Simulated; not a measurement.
# SrC₂: electron bands

SrC₂, tetragonal, space group I4/mmm (No. 139), with a = 4.114 Å and c = 6.766 Å. The bands below were calculated with the PBEsol functional (a plane-wave cutoff of 420 eV and 10 × 10 × 10 k-points). Dots are the computed points. Zero is the top of the valence band.

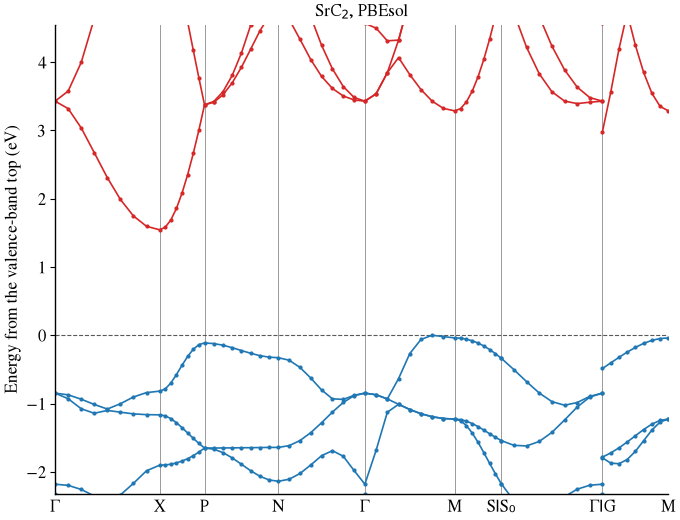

On the lines shown, the highest filled state is between M and Γ (about 25 % of the way from M), the lowest empty one at X. That makes an indirect gap of 1.54 eV. Vertical transitions start at 2.36 eV, at X. Gaps from PBEsol tend to fall short of measured ones, often by a third or more.

Measured cost of the runs behind these results (PBEsol, SrC2, 3 atoms, k-mesh 10×10×10, cutoff 420 eV), all on 2 threads of AMD EPYC 7R43 (Zen 3), shared host:

| run | dense mesh | wall time |
| --- | --- | --- |
| relaxation of atoms | – | 9 s |
| SCF, dense-mesh levels and bands, from a saved state | 16×16×16 | 6.1 s |
